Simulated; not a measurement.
# The refractive index n and extinction coefficient k of NaI

NaI (space group Fm3̄m, No. 225), with a = 6.473 Å. The response was computed with LDA, for independent particles, on a mesh of 8 × 8 × 8 k-points, with Gaussian lines of 0.17 eV full width. The curves follow from the dielectric function.

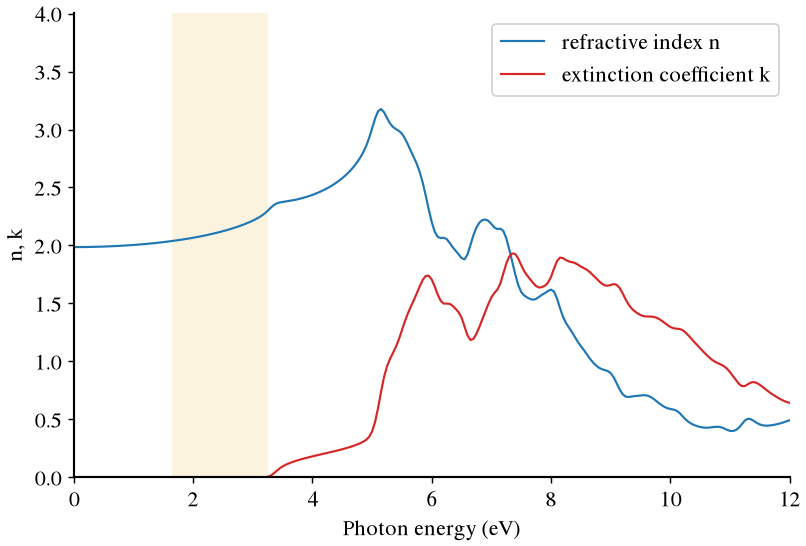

Far below the gap n is 1.99, and at 2 eV it has grown to 2.07. The smallest vertical gap on the mesh is 3.33 eV. n is largest at 5.2 eV, with 3.18. Visible light is shaded. All of it lies below the calculated gap, so a perfect crystal would be colourless at this level.

Small bumps, above all near the onset, can be left over from the k-mesh. Excitons, which would raise the index near the gap, are left out. Local fields are left out too. LDA as a rule gives too small a gap, and with it too large a refractive index. Spin–orbit coupling, sizeable for I, isn't included.

Run time: 6.2 s on 4 threads of Arm Neoverse V2, shared host (SCF and optical response, LDA, NaI, 2 atoms, k-mesh 6×6×6, cutoff 420 eV, dense mesh 8×8×8).
